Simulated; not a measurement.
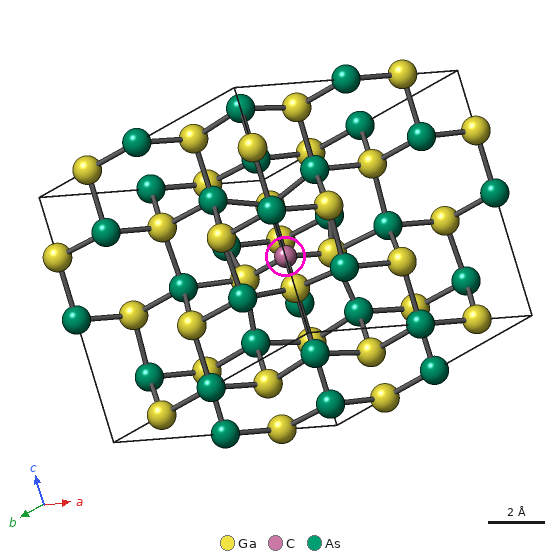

Ball-and-stick representation of a periodic structure, projected from a general direction. Thin lines show the supercell, with boundary atoms drawn in all their periodic places. The host is GaAs, in a cell of 32 sites, and the cell is neutral. A ring marks the defect's site.

### What kind of defect was put in?

Carbon on an arsenic site (a substitutional impurity). It is bonded to four Ga in a tetrahedral arrangement at about 2.0 Å.

Calculation details: DFT LDA, scalar-relativistic, plane waves, PAW; a plane-wave cutoff of 420 eV, a 3×3×3 sampling of the Brillouin zone, Gaussian smearing of 0.02 eV, collinear spins.

### Is the defect spin-polarised?

No net moment in this solution; with an odd number of electrons that comes from partly filled bands.

The atoms were relaxed in the host's cell with the program, DFT LDA, scalar-relativistic, plane waves, PAW.

Time and hardware: the LDA relaxation behind this (32 atoms in its input) needed 30 min on 4 threads of Intel Xeon at 2.7 GHz, with a peak memory of 5.7 GiB. The machine was shared, and the program was a development build.
